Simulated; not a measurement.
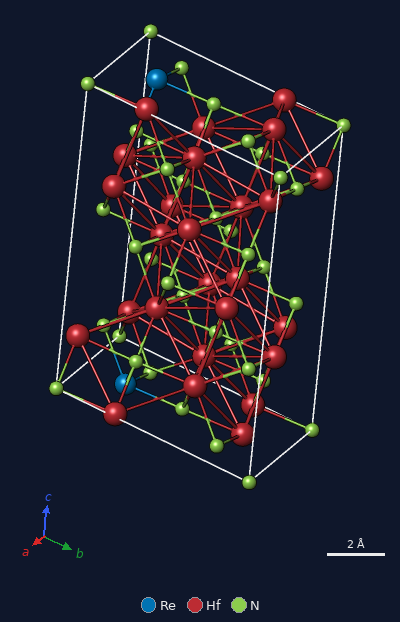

**Figure 1.** The structure as given in the input (ball-and-stick view of the cell of the calculation, seen slightly off an axis).

## Hf$_{23}$ReN$_{24}$ (charge +1): single-point calculation (part 1 of 2)

The run: single-point calculation of Hf$_{23}$ReN$_{24}$ (defect cell, 48 atoms in the cell, total charge +1). Method and program: DFT PBE, scalar-relativistic, plane waves, PAW, spin-polarised.

The structure derives from a Materials Project entry.

## The program's output
```
Engine: dft, aarch64-unknown-linux-gnu
Pseudopotentials: kind: paw
Pseudopotential: Re, paw, valence charge 15, recommended cutoff 420 eV (normal), Re.paw
Pseudopotential: Hf, paw, valence charge 26, recommended cutoff 420 eV (normal), Hf.paw
Pseudopotential: N, paw, valence charge 5, recommended cutoff 420 eV (normal), N.paw
Functional definition: PBE
  parameter kappa = 0.804
  parameter beta = 0.06672455060314922
  exchange = pbe_x(kappa = kappa, mu = beta*pi^2/3)
  correlation = pbe_c(beta = beta)
Crystal: 48 atoms, lattice volume = 552.872 Å³
Basis set: ecut = 420 eV, 10751 PW (Γ), exchange–correlation on 108×108×150 points (8 copies of the dense FFT grid, shifted against one another)
Bands: 440, of which v1, the nominal top of the filled ones, is band 366 counted from 1 (365 counted from 0)
Symmetry: 1 space group operations
Space group: P1 (ITA 1), of the structure as read, at distance tolerance 8.2e-5 Å
Magnetic group: BNS 1.1 (UNI 1), of the structure as read, at distance tolerance 8.2e-5 Å
k-points: 8
Non-local potential: Re, projectors of the file, l = 0: 3, l = 1: 2, l = 2: 2, l = 3: 1
Non-local potential: Hf, projectors of the file, l = 0: 3, l = 1: 2, l = 2: 2, l = 3: 3
Non-local potential: N, projectors of the file, l = 0: 2, l = 1: 2, l = 2: 1
PAW form: soft (Blöchl's): semilocal exchange-correlation on the pseudo side does not see the compensation charge
PAW one-centre angular grid: Re, 590 points (default); XC on 64 Gauss nodes
PAW one-centre angular grid: Hf, 590 points (default); XC on 64 Gauss nodes
PAW one-centre angular grid: N, 110 points (default); XC on 64 Gauss nodes
Initial density: superposition of atomic densities (chi_scale 0.1, normalization cell, long waves kept (reshape's long-wave potential 0.45 eV rms))
Starting moments: Σ|m| = 1.26 μB on 7 of 48 sites
Initial wavefunctions: pseudopotential atomic-orbital guess
Functional: x = pbe(κ = 0.804, μ = 0.2195149727645171), c = pbe(β = 0.06672455060314922)
SCF iter   1: F=—  HF=-381770.362128 eV  |F-HF|=—  |Δ(HF+E_count)|=         —  Δρ=4.63e-2 (↑4.63e-2 ↓4.25e-2)  dr2=2.08e2  dr2_m=1.02e-1  M=0.061 μB ∫|m|=0.186 μB  β_m=0.30  ethr=3.10e-3  ⟨swp⟩=5.4  Hψ=20080  notcnv=0  defer=304
Mixer restart at iter 1: flushing history
preconditioner: auto → Kerker (q_TF=auto, 2.859 Å⁻¹)  [metal: Δε(μ)=0.011 eV  Ē_g=18.404 eV  σ=0.050 eV  W_gap=0.13  n_scr=204 (ndim 8)  ℏωp=41.3 eV  f_vac=0.000  D(μ)=12.24/eV (n_scr^D=76)]
spin=Collinear: Kerker preconditioning applied to the charge; magnetization (m = ρ↑ − ρ↓) channel mixes plain (no charge-response kernel on spin).
SCF iter   2: F=—  HF=-381771.611244 eV  |F-HF|=—  |Δ(HF+E_count)|=    1.25e0  Δρ=3.12e-2 (↑3.12e-2 ↓2.90e-2)  dr2=1.07e2  dr2_m=5.52e-2  M=0.043 μB ∫|m|=0.141 μB  β_m=0.59  ethr=3.10e-3  ⟨swp⟩=2.0  Hψ=13686  notcnv=0  defer=1060
SCF iter   3: F=—  HF=-381770.338626 eV  |F-HF|=—  |Δ(HF+E_count)|=    1.27e0  Δρ=1.03e-2 (↑9.89e-3 ↓1.03e-2)  dr2=5.54e0  dr2_m=9.10e-4  M=0.004 μB ∫|m|=0.038 μB  β_m=0.70  ethr=3.10e-3  ⟨swp⟩=5.4  Hψ=21234  notcnv=0  defer=1076
SCF iter   4: F=—  HF=-381772.571021 eV  |F-HF|=—  |Δ(HF+E_count)|=    2.23e0  Δρ=6.32e-3 (↑6.32e-3 ↓6.32e-3)  dr2=1.32e0  dr2_m=1.33e-5  M=0.001 μB ∫|m|=0.011 μB  β_m=0.66  ethr=7.57e-4  ⟨swp⟩=2.9  Hψ=12901  notcnv=0  defer=1082
SCF iter   5: F=—  HF=-381772.659817 eV  |F-HF|=—  |Δ(HF+E_count)|=   8.88e-2  Δρ=3.07e-3 (↑3.07e-3 ↓3.07e-3)  dr2=3.65e-1  dr2_m=5.42e-6  M=0.001 μB ∫|m|=0.009 μB  β_m=0.69  ethr=1.80e-4  ⟨swp⟩=4.3  Hψ=14019  notcnv=0  defer=1068
SCF iter   6: F=—  HF=-381772.597752 eV  |F-HF|=—  |Δ(HF+E_count)|=   6.21e-2  Δρ=1.24e-3 (↑1.24e-3 ↓1.24e-3)  dr2=7.57e-2  dr2_m=2.65e-5  M=0.001 μB ∫|m|=0.006 μB  β_m=0.75  ethr=4.98e-5  ⟨swp⟩=4.4  Hψ=13493  notcnv=0  defer=1068
preconditioner: auto → Resta (q_TF=auto, 2.859 Å⁻¹)  ε∞=6.3  [insulator: Δε(μ)=0.075 eV  Ē_g=17.865 eV  σ=0.050 eV  W_gap=0.50  n_scr=204 (ndim 8)  ℏωp=41.1 eV  f_vac=0.000  D(μ)=8.08/eV (n_scr^D=32)  ε∞_Penn≈6.3]
spin=Collinear: Resta preconditioning applied to the charge; magnetization (m = ρ↑ − ρ↓) channel mixes plain (no charge-response kernel on spin).
SCF iter   7: F=—  HF=-381772.601159 eV  |F-HF|=—  |Δ(HF+E_count)|=   3.41e-3  Δρ=6.71e-4 (↑6.71e-4 ↓6.65e-4)  dr2=1.54e-2  dr2_m=9.75e-7  M=0.000 μB ∫|m|=0.002 μB  β_m=0.80  ethr=1.03e-5  ⟨swp⟩=2.9  Hψ=13372  notcnv=0  defer=1048
SCF iter   8: F=—  HF=-381772.604261 eV  |F-HF|=—  |Δ(HF+E_count)|=   3.10e-3  Δρ=2.67e-4 (↑2.63e-4 ↓2.67e-4)  dr2=4.99e-3  dr2_m=1.79e-7  M=0.000 μB ∫|m|=0.001 μB  β_m=0.77  ethr=2.11e-6  ⟨swp⟩=2.6  Hψ=13034  notcnv=0  defer=1048
SCF iter   9: F=—  HF=-381772.604189 eV  |F-HF|=—  |Δ(HF+E_count)|=   7.19e-5  Δρ=1.19e-4 (↑1.11e-4 ↓1.19e-4)  dr2=4.06e-4  dr2_m=3.44e-7  M=0.000 μB ∫|m|=0.001 μB  β_m=0.78  ethr=6.81e-7  ⟨swp⟩=2.0  Hψ=12513  notcnv=0  defer=1048
SCF iter  10: F=—  HF=-381772.604307 eV  |F-HF|=—  |Δ(HF+E_count)|=   1.18e-4  Δρ=5.60e-5 (↑5.54e-5 ↓5.60e-5)  dr2=9.87e-5  dr2_m=6.95e-8  M=0.000 μB ∫|m|=0.001 μB  β_m=0.71  ethr=5.55e-8  ⟨swp⟩=2.0  Hψ=12610  notcnv=0  defer=1048
SCF iter  11: F=—  HF=-381772.604267 eV  |F-HF|=—  |Δ(HF+E_count)|=   3.96e-5  Δρ=2.65e-5 (↑2.65e-5 ↓2.58e-5)  dr2=1.61e-5  dr2_m=9.73e-9  M=0.000 μB ∫|m|=0.000 μB  β_m=0.79  ethr=1.35e-8  ⟨swp⟩=2.0  Hψ=12682  notcnv=0  defer=1048
SCF iter  12: F=—  HF=-381772.604269 eV  |F-HF|=—  |Δ(HF+E_count)|=   2.30e-6  Δρ=1.06e-5 (↑1.06e-5 ↓1.05e-5)  dr2=3.19e-6  dr2_m=8.63e-10  M=0.000 μB ∫|m|=0.000 μB  β_m=0.69  ethr=2.20e-9  ⟨swp⟩=2.1  Hψ=12516  notcnv=0  defer=1048
SCF iter  13: F=—  HF=-381772.604269 eV  |F-HF|=—  |Δ(HF+E_count)|=   5.23e-7  Δρ=4.08e-6 (↑4.08e-6 ↓3.96e-6)  dr2=4.00e-7  dr2_m=1.46e-10  M=0.000 μB ∫|m|=0.000 μB  β_m=0.62  ethr=4.36e-10  ⟨swp⟩=2.0  Hψ=11350  notcnv=0  defer=1048
SCF iter  14: F=—  HF=-381772.604269 eV  |F-HF|=—  |Δ(HF+E_count)|=   1.48e-8  Δρ=1.39e-6 (↑1.39e-6 ↓1.36e-6)  dr2=3.82e-8  dr2_m=5.08e-11  M=0.000 μB ∫|m|=0.000 μB  β_m=0.60  ethr=5.46e-11  ⟨swp⟩=2.0  Hψ=12727  notcnv=0  defer=1048
SCF iter  15: F=-381772.604269 eV  HF=-381772.604269 eV  |F-HF|=1.50e-8  |Δ(HF+E_count)|=  7.57e-10  Δρ=7.93e-7 (↑7.93e-7 ↓7.90e-7)  dr2=2.04e-8  dr2_m=1.82e-11  M=0.000 μB ∫|m|=0.000 μB  ethr=5.22e-12  ⟨swp⟩=10.8  Hψ=35512  notcnv=0
SCF 1 converged in 15 iterations: F = -381772.604269 eV  dr2 = 2.04e-8
  greatest PAW one-centre occupation: 1.000 electrons in one spin orbital (limit 2), on the Re atom at site 0 (counted from 0), in its partial waves of l = 0
```

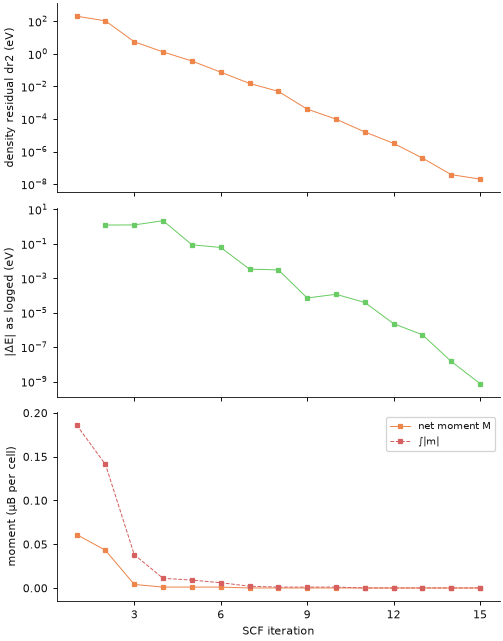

**Figure 2.** Convergence of the self-consistent field: density residual dr2, size of the energy change and magnetic moment against the SCF iteration. The residual falls at every step. The net moment stays at 0.0 μB per cell, and ∫|m| falls to zero.

```
WARN: the starting moments were not kept: the SCF closed with an absolute magnetisation of 5.5e-5 μB, where they sum to 1.26 μB in size (7 sites). That is at most 0.1 of that sum. Measured as dr2_m measures the in/out step, that magnetisation stands 3.3e-11 eV from none, at or under the dr2_threshold of 1.0e-7 eV: it is no larger than a step whose dr2_m would equal this threshold. The system may hold no moment; this SCF shows only that its start led to no more than that. To try another start: raise the starting moments (crystal.atoms[].spin, magnetization.per_species, magnetization.initial_magnetization, or on a non-collinear deck that types none of these the spinor_matrix: blocks that start its atoms; where the total moment is fixed, keep their sum and leave initial_magnetization as it is; typed ones take the place of any that the run laid by itself, positive ones on a crystal's lanthanoids without a Hubbard term where scf.initial_density.shell_occupations: [] is typed) or, if the notice of its spin-set hold's release reads "site moments contracting" or "site moments show no strong build", lengthen the hold (scf.mixing.spin_hold: { on: { confirm: 4 } }). Each may lead to a state that holds a moment. A second SCF, from the converged charge density, with the starting moments and any scf.initial_density.shell_occupations laid on it anew, would have followed, and was not run: the deck does not ask for one (magnetization.retry_lost_moments is false, the default). To let it run, set magnetization.retry_lost_moments: true and run the deck again, where that key's refused combinations let it; where memory then withholds it, that run's warning says so.
SCF converged after 15 iterations
Magnetization: 0.0000 μB (366.0000 up, 366.0000 down)
Absolute magnetization: 0.0001 μB (∫|ρ↑−ρ↓|, with the PAW one-centre terms)
Spin contamination: 0.0000 ħ² per cell (⟨S²⟩ above its minimum at these occupations)
Per-site moments (μB) at R_I (Å): [(5.95200437341896e-7, 0.9023109096692515), (-7.556770290122381e-7, 0.9344793834029296), (-4.0738633748250644e-7, 0.9264570122220616), (-4.478032917359961e-7, 0.928488822007722), (-4.671465534011249e-7, 0.9314007303274621), (-1.7771240953104897e-7, 0.9264187097180371), (-3.6196257149007246e-7, 0.9290139710354977), (-3.637459484018289e-7, 0.9290686029290911), (-4.819971013088484e-7, 0.9314140953996686), (-1.6167881018735715e-7, 0.9263713001355555), (-4.5469460695248906e-7, 0.9286646151300425), (-4.057374046241941e-7, 0.9265998351046756), (1.2717409075236704e-6, 0.9259603328573631), (1.2716117404880765e-6, 0.9258475628193635), (9.860406853389064e-7, 0.9286258083384229), (1.0312412476201749e-6, 0.928616347024082), (7.997293803871953e-7, 0.9289686092416394), (7.182106575197733e-7, 0.9290454685696881), (6.92172694878232e-7, 0.9298358981918627), (6.435507550941513e-7, 0.9298586060993302), (7.494030406149763e-7, 0.9288265660081693), (7.848388113741698e-7, 0.92894253006715), (1.0180893918372431e-6, 0.9284617733381212), (1.0081996565372122e-6, 0.9284088909663796), (1.4250126658586947e-7, 0.9285427888309843), (-3.580688499124155e-7, 0.9027811735587671), (1.711599472819642e-7, 0.9275071498769221), (-3.462313789137259e-7, 0.9114603543385005), (-3.988559956777255e-8, 0.9265580943184861), (-3.359799515044234e-9, 0.9286258083384229), (8.387270878000816e-8, 0.9290686029290911), (6.527668019646875e-8, 0.9290238698471036), (-2.8770340864241717e-8, 0.9265726379705493), (-2.601282621938207e-9, 0.9284088909663796), (-3.5381671650689853e-7, 0.9118959940620779), (1.6734198444093394e-7, 0.927646527425395), (-3.4631462887265875e-7, 0.9023109096692515), (1.3956252026796864e-7, 0.9284057831206679), (-3.5087621538624285e-7, 0.9112962860879558), (1.797648706577451e-7, 0.9276926623038177), (-1.2535296516802258e-8, 0.928616347024082), (-3.1381189475018696e-8, 0.9264187097180371), (7.564280281979546e-8, 0.9290139710354977), (7.818143866032783e-8, 0.9290755196824834), (-7.184348459039413e-9, 0.9284617733381212), (-4.0623347037805166e-8, 0.9263713001355555), (1.7471166510217114e-7, 0.9276628290927469), (-3.5888630394107583e-7, 0.9116489340049369)]
Free energy (F): -381772.604269 eV
Harris-Foulkes:  -381772.604269 eV  (|F-HF|=1.50e-8)
Internal energy: -381772.593762 eV  (E = F + TS)
E sigma→0 (E₀):  -381772.599015 eV
Entropy (-TS):   -0.010507 eV (-0.219 meV/atom)
Fermi energy:    23.154922 eV
--- Per-component energies (eV) ---
  E_band       = 3998.271244
  E_kinetic    = 13449.988153
  E_local      = -110521.429667  (includes V_loc(G=0)·N_el)
  E_nonlocal   = -27471.019564
  E_hartree    = 52345.450745
  E_xc         = -8769.575381
  E_vxc        = -8295.680406  (∫ρ·V_xc dr)
  E_paw        = -171042.002904  (= ΣΔE_a)
  E_vpaw       = 32145.485502  (= ΣTr[D̂ρ^β])
  E_aug_tail   = 0.002236  (compensation charges beyond the density's cutoff)
  E_ewald      = -129764.007380
  E_smearing   = -0.010507  (= −TS)
  E_closure    = 0.000000  (closes the sum)
  E_deformation_potential = 30.980212  (in the stress; not in F)
  Σ components = -381772.604269   (vs F -381772.604269, Δ=0.00e0)
--- Forces (eV/Å), atoms counted from 1 ---
  atom   1  Re     0.00540179    -0.00238847     0.00571756
  atom   2  Hf    -0.05807883     0.02517861     0.00016091
  atom   3  Hf    -0.02325271     0.04143264     0.00626075
  atom   4  Hf    -0.04323411     0.05199904    -0.00036634
  atom   5  Hf    -0.01356974     0.05445670     0.00451618
  atom   6  Hf    -0.02460900    -0.00061737     0.00159879
  atom   7  Hf    -0.01496982    -0.00745945     0.00018290
  atom   8  Hf    -0.00996002    -0.00064013     0.00101927
  atom   9  Hf    -0.05858991    -0.01961403     0.00293121
  atom  10  Hf    -0.01786163     0.00677102     0.00544905
  atom  11  Hf    -0.06993306    -0.00085435     0.00201882
  atom  12  Hf    -0.05157758    -0.00425638     0.00301204
  atom  13  Hf    -0.12786740     0.07075842     0.02480800
  atom  14  Hf    -0.12740281     0.07044887    -0.02664640
  atom  15  Hf     0.12699710     0.11805709    -0.05068005
  atom  16  Hf     0.12957394     0.11640371     0.05286809
  atom  17  Hf     0.02311003    -0.01979377     0.01187909
  atom  18  Hf     0.02281087    -0.01813665    -0.01331444
  atom  19  Hf    -0.04137158     0.01649174    -0.00120108
  atom  20  Hf    -0.04355848     0.01561862    -0.00104278
  atom  21  Hf     0.04014993    -0.01563096     0.01103098
  atom  22  Hf     0.03509547    -0.01699585    -0.01158468
  atom  23  Hf    -0.03492701    -0.16473836     0.05200652
  atom  24  Hf    -0.03711714    -0.16108468    -0.05100287
  atom  25  N      0.01147616    -0.00052595     0.04523216
  atom  26  N      0.08066356    -0.03827605    -0.05025384
  atom  27  N      0.00604931    -0.06974324     0.00095818
  atom  28  N      0.00394682     0.00851618     0.00428078
  atom  29  N     -0.01688412    -0.02489655    -0.01448588
  atom  30  N     -0.01355517    -0.03529388     0.02049857
  atom  31  N      0.01442816    -0.00529111    -0.00512115
  atom  32  N      0.01333923    -0.00848636    -0.00534139
  atom  33  N      0.01405657     0.02681065    -0.01272428
  atom  34  N      0.02522447     0.03258091     0.01987870
  atom  35  N      0.00439930     0.00238580     0.00080973
  atom  36  N      0.06058551     0.03625457     0.00129774
  atom  37  N      0.09447242    -0.04687836     0.04678297
  atom  38  N      0.00718103    -0.00025242    -0.04759167
  atom  39  N      0.01243576     0.01189748    -0.01298355
  atom  40  N     -0.00233854    -0.06699912    -0.00770565
  atom  41  N     -0.01412092    -0.02927386    -0.02217684
  atom  42  N     -0.01339214    -0.02898261     0.01611853
  atom  43  N      0.01357386    -0.00943173     0.00540038
  atom  44  N      0.01680360    -0.00305464     0.00764669
  atom  45  N      0.01848175     0.03089361    -0.02018699
  atom  46  N      0.01825264     0.02902037     0.01116836
  atom  47  N      0.06151231     0.03794343    -0.00449155
  atom  48  N     -0.00184562    -0.00432543    -0.00663156
  max |Σ_I F_I| component: 4.26e-6 eV/Å
--- Band table (eV; the first three rows and the last of 16) ---
  k-point 0 ↑: bands = ["-58.2438", "-39.0819", "-39.0678", "-39.0440", "-39.0303", "-39.0238", "-39.0232", "-39.0214", "-39.0092", "-39.0090", ... 230 levels left out ..., "11.0992", "11.1000", "11.1023", "11.1051", "11.1057", "11.1061", "11.1063", "11.1071", "11.1078", "11.1123", "11.1124", "11.1125", "11.1164", "11.1166", "11.1176", "11.1195", "11.1196", "11.1216", "11.1224", "11.1227", "11.1235", "11.1243", "11.1259", "11.1333", "11.1379", "11.1380", "11.1385", "11.1387", "11.1391",
      "11.1444", "11.1485", "11.1541", "11.1547", "11.1557", "11.1583", "11.1608", "11.1620", "11.1682", "11.1933", "11.2160", "11.2167", "14.6272", "15.0594", "16.1175", "16.1600", "16.3115", "16.4182", "16.6369", "16.6394", "16.6739", "16.6918", "16.8713", "16.9893", "17.0132", "17.0343", "17.1328", "17.1908", "17.2071", "17.2370", "17.2807", "17.2942", "17.2948", "17.2975", "17.3346", "17.3412", "17.3428", "17.3476", "17.3778", "17.4573",
      "17.4772", "17.4841", "17.5972", "17.6572", "17.7242", "17.7665", "17.7813", "17.8447", "17.9062", "17.9200", "17.9402", "17.9817", "18.0044", "18.0183", "18.0404", "18.0677", "18.0720", "18.3775", "18.4744", "18.4777", "18.4991", "18.7040", "18.7495", "18.7683", "18.7933", "18.8710", "18.9035", "18.9087", "18.9263", "18.9361", "18.9481", "18.9674", "18.9917", "19.2375", "19.2636", "19.6822", "19.7434", "19.9472", "19.9544", "20.0180",
      "20.3670", "20.7018", "20.7240", "20.8184", "21.0659", "21.0911", "21.5534", "21.8212", "22.1767", "22.3593", "22.7931", "22.8012", "22.8994", "22.9269", "22.9335", "22.9450", "22.9905", "22.9927", "23.0581", "23.0617", "23.2907", "23.3105", "23.3917", "23.3930", "23.8323", "23.8845", "24.0865", "24.3296", "24.3723", "24.4502", "24.5503", "25.0114", "25.4205", "25.5296", "25.5513", "25.5928", "25.8182", "26.0117", "26.0536", "26.1807",
      "26.1823", "26.1863", "26.2062", "26.2094", "26.2379", "26.3928", "26.4797", "26.6265", "26.7369", "26.7753", "27.1350", "27.4595", "27.4633", "27.4776", "27.4806", "27.4906", "27.4944", "27.5357", "27.5632", "27.5690", "27.5767", "27.5956", "27.6200", "27.6253", "27.6971", "27.7704", "27.7776", "27.8514", "27.8728", "27.9409", "27.9504", "27.9665", "28.0205", "28.0413", "28.0696", "28.1035", "28.1132", "28.1887", "28.2143", "28.2725",
      "28.3786", "28.4258", "28.4501", "28.4976", "28.5660", "28.6111", "28.6194", "28.6855", "28.7349", "28.7973", "28.8142"]
```

Time and hardware: the run behind this (48 atoms in its input) needed 5.1 min on 8 threads of Arm Neoverse N1, with a peak memory of 8.7 GiB. Command: `dft run input.yaml --threads 8 --pin off --max-ram 16384MiB --backend cpu --events-out ev --progress --plain --runs-dir out`. The host was shared with other jobs. The program was a development build.
